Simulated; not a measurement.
This input was run:

```
crystal:
  lattice:
    - [0.0, 0.0, 4.943824]
    - [3.075064, -3.075064, 2.471912]
    - [3.075064, 3.075064, -2.471912]
  atoms:
    - { symbol: Cu, position: [0.25, 0.0, 0.0] }
    - { symbol: Cu, position: [0.75, 0.0, 0.0] }
    - { symbol: Al, position: [0.6581, 0.5, 0.8162] }
    - { symbol: Al, position: [0.1581, 0.1838, 0.5] }
    - { symbol: Al, position: [0.3419, 0.5, 0.1838] }
    - { symbol: Al, position: [0.8419, 0.8162, 0.5] }
  symmetry: { tolerance: 0.0003 }
kpoints:
  mp_grid: { grid: [9, 8, 8], shift: [0, 0, 0] }
  band_path:
    path:
      - [0.0, 0.0, 0.0]
      - [0.0, 0.0, 0.5]
      - [0.0, 0.5, 0.5]
      - [0.0, 0.0, 0.0]
      - [0.82309311, 0.41154656, -0.41154656]
    npoints: 13
magnetization:
  spin_polarized: false
scf:
  occupations: { method: gaussian, width: 0.0414 }
  lower_state_search: "off"
  max_iter: 200
hamiltonian:
  pseudopotentials: { kind: paw }
  xc: r2scan
basis:
  ecutwfc: 500
  fft_grid_basis: typed
output:
  forces: true
  stress: true
  eigenvalues: true
  bader: true
  populations: true
  elf: true
  write_potential: true
  volumetric_format: npy
  dos:
    e_range: [-12, 8]
    de: 0.05
    projected: { site_lists: { Al: [Al], Cu: [Cu] } }
checkpoint:
  read: saved_state
```

Predict the main features of the band structure and density of states. The path is Γ–X–M–Γ–Z.

A metal: bands cross the Fermi level along this path. Bands cross the Fermi level on every line of the path. At X the nearest levels lie 0.72 eV below and 0.77 eV above the Fermi level. The density of states at the Fermi level is about 2 per eV and cell (mean within 0.25 eV), or 0.34 per atom.

The cell is at −8 GPa in this functional.

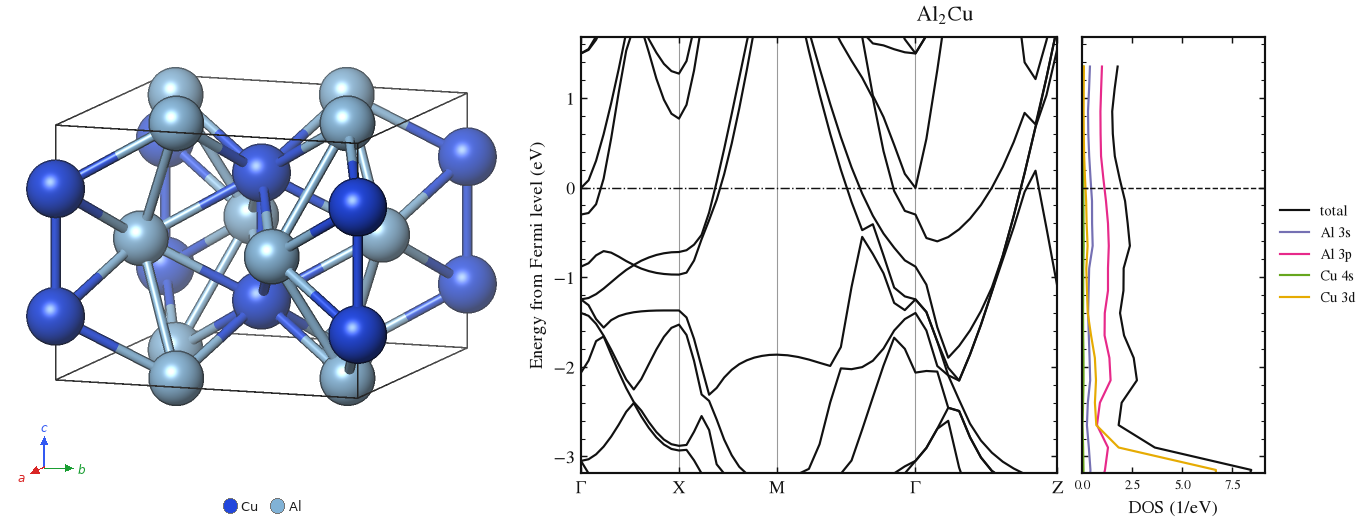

Band structure and density of states, beside the structure. Energies are counted from the Fermi level. The partial curves are projected on Löwdin-orthogonalised atomic shells.

Figure made from data computed with an electronic-structure code.

Run time: the run behind this (6 atoms in its input) needed 3.2 min of wall time on one thread (processor not recorded). The program was a development build.
